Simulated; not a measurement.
# BGeHCl (doublet): one geometry, many settings

What do other methods and options give for BGeHCl (doublet) at this geometry, and how long do they take?

Method: the settings change from run to run; program: unnamed code, Gaussian basis.

25 further runs of the same task are left out: 9 that didn't finish, 16 set aside as unsound or not needed.

### 1 The system

The geometry is a PBE0/def2-TZVP stationary point (not a proven minimum) of the parent state, kept for this charge and spin. No spin-orbit coupling is included. The filled d shell of Ge may be among the frozen orbitals whatever the setting's name suggests; the logs give the count.

4 atoms, charge 0, spin multiplicity 2.

Atoms are counted from 1 here; the program's logs count them from 0.

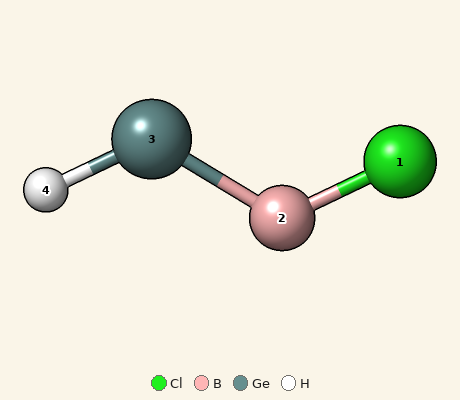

The geometry (chlorine green, boron pink, germanium teal, hydrogen white); atoms are numbered from 1 in the order of the file.

### 2 MRCISD+Q(relaxed)(5,8)/STO-3G

Input file in.yaml:

```yaml
crystal:
  periodic: [false, false, false]
  atoms:
    - {symbol: Cl, position_ang: [0.000000, -0.101777, 2.160962]}
    - {symbol: B, position_ang: [0.000000, 0.791619, 0.686080]}
    - {symbol: Ge, position_ang: [0.000000, -0.078196, -1.122868]}
    - {symbol: H, position_ang: [0.000000, 0.724557, -2.445252]}
basis:
  gaussian: {orbitals: STO-3G}
magnetization: {spin_polarized: false, initial_magnetization: 1}
correlation: {method: fic_mrcisd_q_relaxed, electrons: outside_noble_gas, active_space: {window: {electrons: 5, orbitals: 8}, states: [{multiplicity: 2, weights: [1, 0.5, 1, 0.5]}], root: 0}}
scf: {lower_state_search: light}
```

Run with:

```sh
$ dft run in.yaml --threads 1 --pin off --events-out ev --progress --plain --max-ram 2393MiB
```

What it wrote:

```text
Functional definition: HF
  name "HF"
  cite "Fock, Z. Phys. 61, 126 (1930) doi:10.1007/BF01340294"
  parent pbe
  exchange = exact_x
  correlation = 0
486 factors; integrals over basis functions are off by at most 4.3e-8 eV
mean field evaluation 1: about -68874.3973 eV, gradient 1.8e1 eV
mean field evaluation 2: about -68874.4234 eV, gradient 1.8e1 eV
mean field evaluation 4: about -68876.0164 eV, gradient 2.5e0 eV
mean field evaluation 8: about -68876.0533 eV, gradient 1.7e-2 eV
mean field evaluation 16: about -68875.8260 eV, gradient 3.3e-3 eV
mean field evaluation 32: about -68876.0431 eV, gradient 3.0e-1 eV
mean field -68876.05333276 eV, -2531.1482741133 hartree, gradient 1.9e-6 eV, S^2 0.750000; 8 other end points of the search recorded, 0 dependent functions left out
reference -68876.05333276 eV, -2531.1482741133 hartree; 28, 27 occupied and 5, 6 virtual orbitals, 486 factors
state -68878.48759051 eV, -2531.2377314354 hartree
state -68876.94518598 eV, -2531.1810491146 hartree
state -68876.75469961 eV, -2531.1740488696 hartree
state -68876.23081039 eV, -2531.1547962957 hartree
contracted CI cycle   1: correlation -0.00000000 eV, -0.0000000000 hartree, residual 6.83e0 eV
contracted CI cycle   2: correlation -1.16463289 eV, -0.0427994693 hartree, residual 1.79e0 eV
contracted CI cycle   3: correlation -1.25386613 eV, -0.0460787302 hartree, residual 6.56e-1 eV
contracted CI cycle   4: correlation -1.26518604 eV, -0.0464947295 hartree, residual 2.84e-1 eV
contracted CI cycle   5: correlation -1.26730044 eV, -0.0465724320 hartree, residual 1.01e-1 eV
contracted CI cycle   6: correlation -1.26755710 eV, -0.0465818643 hartree, residual 4.38e-2 eV
contracted CI cycle   7: correlation -1.26760705 eV, -0.0465836998 hartree, residual 2.08e-2 eV
contracted CI cycle   8: correlation -1.26761659 eV, -0.0465840504 hartree, residual 9.99e-3 eV
contracted CI cycle   9: correlation -1.26761936 eV, -0.0465841523 hartree, residual 4.44e-3 eV
contracted CI cycle  10: correlation -1.26761995 eV, -0.0465841741 hartree, residual 2.25e-3 eV
contracted CI cycle  11: correlation -1.26762010 eV, -0.0465841796 hartree, residual 1.10e-3 eV
state -68878.48759051 eV, -2531.2377314354 hartree; corrected -68879.80946134 eV, -2531.2863092924 hartree
contracted CI cycle   1: correlation 0.00000000 eV, 0.0000000000 hartree, residual 6.78e0 eV
contracted CI cycle   2: correlation -1.20278517 eV, -0.0442015397 hartree, residual 1.85e0 eV
contracted CI cycle   3: correlation -1.30286014 eV, -0.0478792270 hartree, residual 7.12e-1 eV
contracted CI cycle   4: correlation -1.31668644 eV, -0.0483873341 hartree, residual 3.39e-1 eV
contracted CI cycle   5: correlation -1.32000996 eV, -0.0485094712 hartree, residual 1.85e-1 eV
contracted CI cycle   6: correlation -1.32105070 eV, -0.0485477180 hartree, residual 1.18e-1 eV
contracted CI cycle   7: correlation -1.32165765 eV, -0.0485700226 hartree, residual 8.94e-2 eV
contracted CI cycle   8: correlation -1.32194851 eV, -0.0485807117 hartree, residual 5.66e-2 eV
contracted CI cycle   9: correlation -1.32206853 eV, -0.0485851225 hartree, residual 3.31e-2 eV
contracted CI cycle  10: correlation -1.32210488 eV, -0.0485864583 hartree, residual 1.48e-2 eV
contracted CI cycle  11: correlation -1.32211080 eV, -0.0485866758 hartree, residual 6.19e-3 eV
contracted CI cycle  12: correlation -1.32211190 eV, -0.0485867163 hartree, residual 2.89e-3 eV
contracted CI cycle  13: correlation -1.32211218 eV, -0.0485867263 hartree, residual 1.58e-3 eV
state -68876.94518598 eV, -2531.1810491146 hartree; corrected -68878.33802188 eV, -2531.2322348898 hartree
contracted CI cycle   1: correlation 0.00000000 eV, 0.0000000000 hartree, residual 6.76e0 eV
contracted CI cycle   2: correlation -1.17700727 eV, -0.0432542195 hartree, residual 1.73e0 eV
contracted CI cycle   3: correlation -1.26952162 eV, -0.0466540590 hartree, residual 5.41e-1 eV
contracted CI cycle   4: correlation -1.27725796 eV, -0.0469383642 hartree, residual 2.71e-1 eV
contracted CI cycle   5: correlation -1.27943522 eV, -0.0470183770 hartree, residual 1.35e-1 eV
contracted CI cycle   6: correlation -1.27998815 eV, -0.0470386969 hartree, residual 8.15e-2 eV
contracted CI cycle   7: correlation -1.28030259 eV, -0.0470502523 hartree, residual 6.70e-2 eV
contracted CI cycle   8: correlation -1.28055203 eV, -0.0470594192 hartree, residual 6.78e-2 eV
contracted CI cycle   9: correlation -1.28081797 eV, -0.0470691924 hartree, residual 6.55e-2 eV
contracted CI cycle  10: correlation -1.28098524 eV, -0.0470753393 hartree, residual 3.84e-2 eV
contracted CI cycle  11: correlation -1.28102195 eV, -0.0470766885 hartree, residual 1.68e-2 eV
contracted CI cycle  12: correlation -1.28102811 eV, -0.0470769147 hartree, residual 6.33e-3 eV
contracted CI cycle  13: correlation -1.28102912 eV, -0.0470769518 hartree, residual 2.60e-3 eV
contracted CI cycle  14: correlation -1.28102931 eV, -0.0470769587 hartree, residual 1.23e-3 eV
state -68876.75469961 eV, -2531.1740488696 hartree; corrected -68878.09757639 eV, -2531.2233986809 hartree
contracted CI cycle   1: correlation 0.00000000 eV, 0.0000000000 hartree, residual 6.71e0 eV
contracted CI cycle   2: correlation -1.15426400 eV, -0.0424184195 hartree, residual 1.76e0 eV
contracted CI cycle   3: correlation -1.24641823 eV, -0.0458050249 hartree, residual 6.01e-1 eV
contracted CI cycle   4: correlation -1.25516180 eV, -0.0461263455 hartree, residual 3.10e-1 eV
contracted CI cycle   5: correlation -1.25899573 eV, -0.0462672396 hartree, residual 1.69e-1 eV
contracted CI cycle   6: correlation -1.26890387 eV, -0.0466313570 hartree, residual 1.07e0 eV
contracted CI cycle   7: correlation -1.25680023 eV, -0.0461865564 hartree, residual 1.84e-1 eV
contracted CI cycle   8: correlation -1.25756696 eV, -0.0462147333 hartree, residual 9.02e-2 eV
contracted CI cycle   9: correlation -1.25778394 eV, -0.0462227073 hartree, residual 4.53e-2 eV
contracted CI cycle  10: correlation -1.25784034 eV, -0.0462247801 hartree, residual 2.09e-2 eV
contracted CI cycle  11: correlation -1.25785254 eV, -0.0462252282 hartree, residual 9.80e-3 eV
contracted CI cycle  12: correlation -1.25785632 eV, -0.0462253671 hartree, residual 6.22e-3 eV
contracted CI cycle  13: correlation -1.25785947 eV, -0.0462254828 hartree, residual 8.38e-3 eV
contracted CI cycle  14: correlation -1.25784781 eV, -0.0462250543 hartree, residual 2.63e-2 eV
contracted CI cycle  15: correlation -1.25785542 eV, -0.0462253341 hartree, residual 4.77e-3 eV
contracted CI cycle  16: correlation -1.25785606 eV, -0.0462253576 hartree, residual 2.12e-3 eV
contracted CI cycle  17: correlation -1.25785619 eV, -0.0462253623 hartree, residual 9.22e-4 eV
state -68876.23081039 eV, -2531.1547962957 hartree; corrected -68877.54739768 eV, -2531.2031799864 hartree
Total energy: -68879.80946134 eV, -2531.2863092924 hartree
```

It took 9 s on 1 thread of Intel Xeon Platinum 8488C, shared host.

From the report: 792 determinants; active occupations (of the averaged states) 1.96, 1.54, 0.81, 0.54, 0.13, 0.02, 0.00, 0.00.

### 3 CCSD on UHF/cc-pVDZ

Input file in.yaml:

```yaml
crystal:
  periodic: [false, false, false]
  atoms:
    - {symbol: Cl, position_ang: [0.000000, -0.101777, 2.160962]}
    - {symbol: B, position_ang: [0.000000, 0.791619, 0.686080]}
    - {symbol: Ge, position_ang: [0.000000, -0.078196, -1.122868]}
    - {symbol: H, position_ang: [0.000000, 0.724557, -2.445252]}
basis:
  gaussian: {orbitals: cc-pVDZ}
magnetization: {spin_polarized: true, initial_magnetization: 1}
correlation: {method: ccsd, electrons: outside_noble_gas, diis_vectors: 1}
```

Same command.

What it wrote:

```text
Functional definition: HF
  name "HF"
  cite "Fock, Z. Phys. 61, 126 (1930) doi:10.1007/BF01340294"
  parent pbe
  exchange = exact_x
  correlation = 0
698 factors; integrals over basis functions are off by at most 1.1e-3 eV
mean field evaluation 1: about -69661.0796 eV, gradient 8.8e0 eV
mean field evaluation 2: about -69661.1081 eV, gradient 8.9e0 eV
mean field evaluation 4: about -69661.9161 eV, gradient 1.7e0 eV
mean field evaluation 8: about -69661.9523 eV, gradient 1.8e-1 eV
mean field evaluation 16: about -69661.9541 eV, gradient 1.5e-2 eV
mean field evaluation 32: about -69662.2169 eV, gradient 4.9e-4 eV
mean field evaluation 64: about -69661.9540 eV, gradient 1.3e-2 eV
mean field evaluation 96: about -69662.0511 eV, gradient 8.2e-1 eV
mean field evaluation 128: about -69661.2990 eV, gradient 6.1e-1 eV
mean field evaluation 160: about -69662.2158 eV, gradient 6.5e-2 eV
mean field evaluation 192: about -69659.2562 eV, gradient 9.8e0 eV
mean field evaluation 224: about -69662.1712 eV, gradient 5.7e-1 eV
mean field evaluation 256: about -69662.1908 eV, gradient 2.3e-1 eV
mean field evaluation 288: about -69661.2456 eV, gradient 4.2e0 eV
mean field evaluation 320: about -69662.2168 eV, gradient 1.0e-2 eV
mean field evaluation 352: about -69660.8693 eV, gradient 1.2e-3 eV
mean field evaluation 384: about -69662.2136 eV, gradient 1.6e-1 eV
mean field evaluation 416: about -69659.3293 eV, gradient 1.1e-1 eV
mean field evaluation 448: about -69661.2774 eV, gradient 6.3e-2 eV
mean field evaluation 480: about -69661.2776 eV, gradient 1.3e-2 eV
mean field evaluation 512: about -69660.5852 eV, gradient 4.2e-1 eV
mean field evaluation 544: about -69661.4107 eV, gradient 4.8e0 eV
mean field evaluation 576: about -69661.1808 eV, gradient 1.7e0 eV
mean field evaluation 608: about -69660.5616 eV, gradient 1.6e-2 eV
mean field evaluation 640: about -69659.3307 eV, gradient 7.9e-4 eV
mean field evaluation 672: about -69658.9957 eV, gradient 2.2e-1 eV
mean field evaluation 704: about -69659.2990 eV, gradient 1.9e1 eV
mean field evaluation 736: about -69660.5660 eV, gradient 3.5e-1 eV
mean field evaluation 768: about -69662.4210 eV, gradient 4.5e-1 eV
mean field evaluation 800: about -69662.2167 eV, gradient 1.4e-3 eV
mean field evaluation 832: about -69662.2165 eV, gradient 4.1e-2 eV
mean field evaluation 864: about -69660.5453 eV, gradient 5.8e-1 eV
mean field evaluation 896: about -69662.4305 eV, gradient 1.2e-2 eV
mean field evaluation 928: about -69661.7107 eV, gradient 3.2e0 eV
mean field -69662.43052267 eV, -2560.0471028169 hartree, gradient 1.9e-6 eV, S^2 1.495252; 19 other end points of the search recorded, 0 dependent functions left out
determinant -69662.43052267 eV, -2560.0471028169 hartree, with singles and doubles -69670.74981603 eV, -2560.3528312086 hartree
determinant -69662.21691807 eV, -2560.0392529925 hartree, with singles and doubles -69670.73471207 eV, -2560.3522761485 hartree
determinant -69662.21665026 eV, -2560.0392431508 hartree, with singles and doubles -69670.74083947 eV, -2560.3525013263 hartree
determinant -69661.27760221 eV, -2560.0047337713 hartree, with singles and doubles -69669.61174594 eV, -2560.3110079043 hartree
determinant -69661.23490981 eV, -2560.0031648547 hartree, with singles and doubles -69669.18911649 eV, -2560.2954765587 hartree
determinant -69660.86927535 eV, -2559.9897280359 hartree, with singles and doubles -69669.38350966 eV, -2560.3026203756 hartree
determinant -69660.56154695 eV, -2559.9784192257 hartree, with singles and doubles -69669.43226276 eV, -2560.3044120191 hartree
determinant -69659.33069821 eV, -2559.9331863692 hartree, with singles and doubles -69668.70477928 eV, -2560.2776774944 hartree
determinant -69659.10984678 eV, -2559.9250702286 hartree, with singles and doubles -69668.44763448 eV, -2560.2682275971 hartree
determinant -69658.99950466 eV, -2559.9210152307 hartree, with singles and doubles -69667.27526898 eV, -2560.2251439599 hartree
determinant -69662.43052267 eV, -2560.0471028169 hartree, with singles and doubles -69670.80765676 eV, -2560.3549568163 hartree
determinant -69662.21691807 eV, -2560.0392529925 hartree, with singles and doubles -69670.79446772 eV, -2560.3544721282 hartree
determinant -69662.21665026 eV, -2560.0392431508 hartree, with singles and doubles -69670.79641897 eV, -2560.3545438352 hartree
determinant -69661.95402300 eV, -2560.0295917770 hartree, with singles and doubles -69670.85566080 eV, -2560.3567209324 hartree
20 core orbitals not correlated: weight in the atoms' cores, before any rotation towards them, 0.999 or more for the frozen orbitals, at most 0.000 for the correlated occupied ones
reference -69662.43052267 eV, -2560.0471028169 hartree; 8, 7 occupied and 36, 37 virtual orbitals, 698 factors
second order -7.05172021 eV of doubles, -0.00000000 eV of singles
cycle   1  -8.37713659 eV  change   -2.5e-6 eV  update   4.2e-6
Total energy: -69670.80765926 eV, -2560.3549569083 hartree
```

Run time: 32 s. Hardware: 1 thread of Intel Xeon Platinum 8488C, shared host.

From the report: ⟨S²⟩ of the determinant 1.495 (pure doublet: 0.75); correlation -8.3771 eV; T1 0.076; largest double amplitude 0.18. The determinant is far from a pure spin state, so its energy mixes those of several spin states (harmless only where they are near-degenerate, as at dissociation).

### 4 CCSD(T) on ROHF/cc-pVDZ

in.yaml: that of step 3 with these lines changed.

```diff
@@ -9,3 +9,5 @@
   gaussian: {orbitals: cc-pVDZ}
-magnetization: {spin_polarized: true, initial_magnetization: 1}
-correlation: {method: ccsd, electrons: outside_noble_gas, diis_vectors: 1}
+magnetization: {spin_polarized: false, initial_magnetization: 1}
+correlation: {method: ccsd_t, electrons: outside_noble_gas}
+accuracy: high
+output: {forces: true}
```

Launched as before.

What it wrote:

```text
Functional definition: HF
  name "HF"
  cite "Fock, Z. Phys. 61, 126 (1930) doi:10.1007/BF01340294"
  parent pbe
  exchange = exact_x
  correlation = 0
1361 factors; integrals over basis functions are off by at most 4.4e-9 eV
mean field evaluation 1: about -69661.0752 eV, gradient 1.2e1 eV
mean field evaluation 2: about -69661.1096 eV, gradient 1.2e1 eV
mean field evaluation 4: about -69661.8553 eV, gradient 2.4e0 eV
mean field evaluation 8: about -69661.8906 eV, gradient 2.0e-1 eV
mean field evaluation 16: about -69661.8925 eV, gradient 6.0e-7 eV
mean field evaluation 32: about -69661.1949 eV, gradient 8.4e-5 eV
mean field evaluation 64: about -69661.8651 eV, gradient 6.4e-1 eV
mean field evaluation 96: about -69661.1948 eV, gradient 7.6e-2 eV
mean field evaluation 128: about -69651.8553 eV, gradient 2.5e1 eV
mean field evaluation 160: about -69660.4107 eV, gradient 3.4e-4 eV
mean field evaluation 192: about -69654.9606 eV, gradient 2.1e1 eV
mean field evaluation 224: about -69661.8891 eV, gradient 2.0e-1 eV
mean field evaluation 256: about -69656.2347 eV, gradient 3.2e-2 eV
mean field evaluation 288: about -69658.2260 eV, gradient 8.2e-1 eV
mean field evaluation 320: about -69659.5310 eV, gradient 4.3e0 eV
mean field -69661.89252182 eV, -2560.0273316503 hartree, gradient 3.1e-8 eV, S^2 0.750000; 11 other end points of the search recorded, 0 dependent functions left out
mean field evaluation 352: about -69661.9524 eV, gradient 1.8e-1 eV
mean field evaluation 384: about -69662.2170 eV, gradient 1.6e-4 eV
mean field evaluation 416: about -69662.2168 eV, gradient 4.6e-7 eV
mean field evaluation 448: about -69662.4306 eV, gradient 6.4e-5 eV
mean field evaluation 480: about -69661.9541 eV, gradient 2.6e-5 eV
mean field evaluation 512: about -69655.9138 eV, gradient 1.7e1 eV
mean field evaluation 544: about -69662.2166 eV, gradient 4.2e-2 eV
mean field evaluation 576: about -69662.2170 eV, gradient 2.7e-3 eV
mean field evaluation 608: about -69661.6696 eV, gradient 3.8e0 eV
determinant -69661.89252182 eV, -2560.0273316503 hartree, with singles and doubles -69670.85071940 eV, -2560.3565393394 hartree
determinant -69661.19488723 eV, -2560.0016940518 hartree, with singles and doubles -69669.60929518 eV, -2560.3109178407 hartree
determinant -69660.41073516 eV, -2559.9728769948 hartree, with singles and doubles -69669.43064246 eV, -2560.3043524744 hartree
determinant -69661.71747850 eV, -2560.0208989269 hartree, with singles and doubles -69670.83466481 eV, -2560.3559493440 hartree
determinant -69661.71747850 eV, -2560.0208989269 hartree, with singles and doubles -69670.84004463 eV, -2560.3561470488 hartree
determinant -69661.89252182 eV, -2560.0273316503 hartree, with singles and doubles -69670.85327181 eV, -2560.3566331387 hartree
unrestricted determinant -69662.43063283 eV, -2560.0471068651 hartree, S^2 1.4953
20 core orbitals not correlated: weight in the atoms' cores, before any rotation towards them, 0.999 or more for the frozen orbitals, at most 0.000 for the correlated occupied ones
reference -69661.89252182 eV, -2560.0273316503 hartree; 8, 7 occupied and 36, 37 virtual orbitals, 1361 factors
second order -7.93300089 eV of doubles, -0.03624392 eV of singles
cycle   1  -8.96074871 eV  change    1.3e-6 eV  update   2.3e-6
cycle   2  -8.96074833 eV  change    3.8e-7 eV  update   1.7e-6
cycle   3  -8.96074882 eV  change   -4.9e-7 eV  update   9.8e-7
cycle   4  -8.96074952 eV  change   -7.0e-7 eV  update   4.3e-7
cycle   5  -8.96074942 eV  change    1.1e-7 eV  update   2.6e-7
cycle   6  -8.96074917 eV  change    2.4e-7 eV  update   1.8e-7
cycle   7  -8.96074914 eV  change    3.1e-8 eV  update   1.2e-7
cycle   8  -8.96074909 eV  change    5.0e-8 eV  update   8.9e-8
cycle   9  -8.96074910 eV  change   -1.3e-8 eV  update   6.5e-8
cycle  10  -8.96074912 eV  change   -2.0e-8 eV  update   5.3e-8
cycle  11  -8.96074913 eV  change   -9.9e-9 eV  update   3.8e-8
cycle  12  -8.96074912 eV  change    1.5e-8 eV  update   1.4e-7
cycle  13  -8.96074912 eV  change  -4.3e-10 eV  update   6.1e-8
cycle  14  -8.96074915 eV  change   -3.6e-8 eV  update   3.3e-8
cycle  15  -8.96074917 eV  change   -1.8e-8 eV  update   1.9e-8
cycle  16  -8.96074919 eV  change   -1.7e-8 eV  update   1.1e-8
cycle  17  -8.96074919 eV  change   -3.9e-9 eV  update   6.0e-9
cycle  18  -8.96074919 eV  change   9.7e-11 eV  update   2.5e-9
cycle  19  -8.96074919 eV  change    1.5e-9 eV  update   1.5e-9
cycle  20  -8.96074919 eV  change   9.0e-10 eV  update   1.0e-9
perturbative correction -0.40521780 eV, -0.0148914793 hartree
the calculation of the forces begins
Total energy: -69671.25848881 eV, -2560.3715245886 hartree
Atom 0 at     0.000000    -0.101777     2.160962 Å, force    -0.000000     0.350726     0.786887 eV/Å
Atom 1 at     0.000000     0.791619     0.686080 Å, force     0.000000    -0.667613    -0.582326 eV/Å
Atom 2 at     0.000000    -0.078196    -1.122868 Å, force    -0.000000    -0.135180    -0.044257 eV/Å
Atom 3 at     0.000000     0.724557    -2.445252 Å, force    -0.000000     0.452066    -0.160304 eV/Å
Dipole moment:    -0.000000    -0.049808     0.041531 e Å
```

It took 45 s on 1 thread of Intel Xeon Platinum 8488C, shared host; peak memory 0.41 GiB.

From the report: correlation -9.3660 eV; T1 0.030; largest double amplitude 0.16.

[end of part 1 of 2]
